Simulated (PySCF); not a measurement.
# HNO (nitroxyl): TPSS/def2-TZVPPD

Aim: the energy change on altering one bond length of HNO (nitroxyl) at TPSS/def2-TZVPPD, from 2 runs. 

Program for the calculation: PySCF 2.14.0.

2 further runs of the same task are left out: 2 set aside as unsound or not needed.

**What was measured.**

From NIST CCCBDB, for the gas: dipole moment 1.67 D.

The runs below are set against these values where they give the same quantity.

### Step 1. The system as given

HNO: 3 atoms, total charge 0, spin state singlet. As SMILES, `N=O`. Geometry: relaxed at PBE0-D4/def2-TZVP.

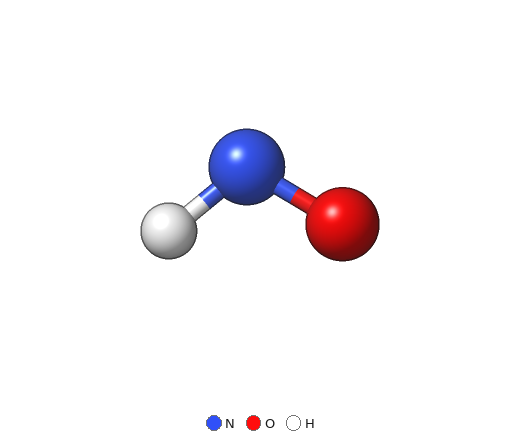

The structure, seen from a chosen angle (nitrogen blue, oxygen red, hydrogen white).

### Step 2. A single-point energy at TPSS/def2-TZVPPD

The input, input.py:

```python
from pyscf import gto, dft

mol = gto.M(
    atom='''
N       -0.283700       0.312790      -0.117160
O        0.755300       0.397200       0.456500
H       -0.471600      -0.709980      -0.339350
''',
    verbose=4,
    charge=0,
    max_memory=1860,
    basis='def2-tzvppd',
)

myscf = dft.RKS(mol, xc='tpss')
myscf.conv_tol = 1e-10
myscf.grids.level = 5
myscf.kernel()
if not myscf.converged:
    myscf = myscf.newton().run(myscf.mo_coeff, myscf.mo_occ)

energy = myscf.e_tot
print('Final energy', energy)
```

Command:

```console
$ OMP_NUM_THREADS=1 python input.py
```

Output:

```text
PySCF version 2.14.0

[INPUT] num. atoms = 3
[INPUT] num. electrons = 16
[INPUT] charge = 0
[INPUT] spin (= nelec alpha-beta = 2S) = 0
[INPUT] symmetry False subgroup None
[INPUT] Mole.unit = angstrom
[INPUT] Symbol           X                Y                Z      unit          X                Y                Z       unit  Magmom
[INPUT]  1 N     -0.283700000000   0.312790000000  -0.117160000000 AA   -0.536115301539   0.591087434503  -0.221400312754 Bohr   0.0
[INPUT]  2 O      0.755300000000   0.397200000000   0.456500000000 AA    1.427310141884   0.750599216677   0.862659975864 Bohr   0.0
[INPUT]  3 H     -0.471600000000  -0.709980000000  -0.339350000000 AA   -0.891194840345  -1.341667753919  -0.641278560371 Bohr   0.0

nuclear repulsion = 30.6971917247186
number of shells = 34
number of NR pGTOs = 126
number of NR cGTOs = 94
basis = def2-tzvppd
ecp = {}

******** <class 'pyscf.dft.rks.RKS'> ********
method = RKS
initial guess = minao
damping factor = 0
level_shift factor = 0
DIIS = <class 'pyscf.scf.diis.CDIIS'>
diis_start_cycle = 1
diis_space = 8
diis_damp = 0
SCF conv_tol = 1e-10
SCF conv_tol_grad = None
SCF max_cycles = 50
direct_scf = True
direct_scf_tol = 1e-13
XC library pyscf.dft.libxc version 7.0.0
    S. Lehtola, C. Steigemann, M. J.T. Oliveira, and M. A.L. Marques.,  SoftwareX 7, 1–5 (2018)
XC functionals = tpss
    J. Tao, J. P. Perdew, V. N. Staroverov, and G. E. Scuseria.,  Phys. Rev. Lett. 91, 146401 (2003)
    J. Tao, J. P. Perdew, V. N. Staroverov, and G. E. Scuseria.,  Phys. Rev. Lett. 91, 146401 (2003)
radial grids:
    Treutler-Ahlrichs [JCP 102, 346 (1995); DOI:10.1063/1.469408] (M4) radial grids

becke partition: Becke, JCP 88, 2547 (1988); DOI:10.1063/1.454033
pruning grids: <function nwchem_prune>
grids dens level: 5
symmetrized grids: False
atomic radii adjust function: <function treutler_atomic_radii_adjust>
small_rho_cutoff = 0
Set gradient conv threshold to 1e-05
Initial guess from minao.
tot grids = 108632
init E= -130.778418077969
  HOMO = -0.24211662284813  LUMO = -0.161997425989973  gap/eV = 2.18015
cycle= 1 E= -130.474346012227  delta_E= 0.304  |g|= 0.651  |ddm|= 1.44
  HOMO = -0.115127362692928  LUMO = -0.0813954206151129  gap/eV = 0.91789
cycle= 2 E= -129.835640668119  delta_E= 0.639  |g|= 1.89  |ddm|= 1.11
  HOMO = -0.1996227707114  LUMO = -0.142874167396229  gap/eV = 1.54421
cycle= 3 E= -130.54822379417  delta_E= -0.713  |g|= 0.0963  |ddm|= 0.884
  HOMO = -0.211567160567874  LUMO = -0.156021162605612  gap/eV = 1.51148
cycle= 4 E= -130.54969083289  delta_E= -0.00147  |g|= 0.0449  |ddm|= 0.115
  HOMO = -0.203569702605492  LUMO = -0.147175221682048  gap/eV = 1.53457
cycle= 5 E= -130.550089263219  delta_E= -0.000398  |g|= 0.015  |ddm|= 0.0581
  HOMO = -0.205289300107516  LUMO = -0.149218626608878  gap/eV = 1.52576
cycle= 6 E= -130.55013793903  delta_E= -4.87e-05  |g|= 0.000689  |ddm|= 0.0126
  HOMO = -0.205296077593346  LUMO = -0.149233366253249  gap/eV = 1.52554
cycle= 7 E= -130.55013806349  delta_E= -1.24e-07  |g|= 0.000217  |ddm|= 0.000822
  HOMO = -0.205305086826968  LUMO = -0.14924051691478  gap/eV = 1.52559
cycle= 8 E= -130.550138075227  delta_E= -1.17e-08  |g|= 2.07e-05  |ddm|= 0.000179
  HOMO = -0.205302856318156  LUMO = -0.149237797794726  gap/eV = 1.52561
cycle= 9 E= -130.550138075308  delta_E= -8.14e-11  |g|= 3.71e-06  |ddm|= 1.61e-05
  HOMO = -0.205302832839244  LUMO = -0.14923780647392  gap/eV = 1.52561
Extra cycle  E= -130.550138075296  delta_E= 1.25e-11  |g|= 9.14e-06  |ddm|= 6.07e-06
converged SCF energy = -130.550138075296
Final energy -130.55013807529565
```

Run time: 14 s. Hardware: 1 thread of Arm Neoverse V1, shared host; peak memory 0.51 GiB.

### Step 3. The distorted shape at the same level

The input, input.py:

```python
from pyscf import gto, dft

molecule = gto.M(
    atom=[
    ('N', (-0.227324, 0.619652, -0.050496)),
    ('O', (0.811676, 0.704062, 0.523164)),
    ('H', (-0.471600, -0.709980, -0.339350)),
],
    max_memory=1860,
    verbose=3,
    charge=0,
    basis='def2-tzvppd',
)

calc0 = dft.RKS(molecule)
calc0.xc = 'tpss'
calc0.conv_tol = 1e-10
calc0.grids.level = 5
calc0.kernel()
if not calc0.converged:
    calc0 = calc0.newton().run(calc0.mo_coeff, calc0.mo_occ)

e_tot = calc0.e_tot
print('E(%s) = %.9f' % ('TPSS', e_tot))
```

Command:

```console
$ OMP_NUM_THREADS=1 python input.py
```

Output:

```text
converged SCF energy = -130.529409237303
E(TPSS) = -130.529409237
```

Run time: 15 s. Hardware: 1 thread of Arm Neoverse V1, shared host; peak memory 0.51 GiB.

### Step 4. Results

Level: TPSS/def2-TZVPPD.

| quantity | value |
| --- | --- |
| first shape: total energy | -130.55014 Eh |
| first shape: dipole moment | 1.52 D |
| first shape: HOMO energy | -5.59 eV |
| first shape: LUMO energy | -4.06 eV |
| first shape: HOMO–LUMO gap | 1.53 eV |
| distorted shape: total energy | -130.52941 Eh |
| distorted shape: dipole moment | 0.54 D |
| distorted shape: HOMO energy | -5.95 eV |
| distorted shape: LUMO energy | -4.32 eV |
| distorted shape: HOMO–LUMO gap | 1.63 eV |
| energy change with the N1–H3 bond stretched from 1.063 to 1.382 Å | 0.564 eV |

What this shows: With the N1–H3 bond stretched from 1.063 to 1.382 Å the energy rises by 0.56 eV (13.0 kcal/mol). The first shape isn't relaxed at this level, so the change isn't measured from a minimum. Mulliken charges (first shape) run from -0.21 on O2 to +0.12 on H3; in a basis this large or diffuse they mean little. Experiment gives 1.67 D for the dipole moment (NIST CCCBDB), so the computed value is 0.15 D (9 %) too low. Mulliken charges (distorted shape) run from -0.16 on O2 to +0.12 on N1; in a basis this large or diffuse they mean little.
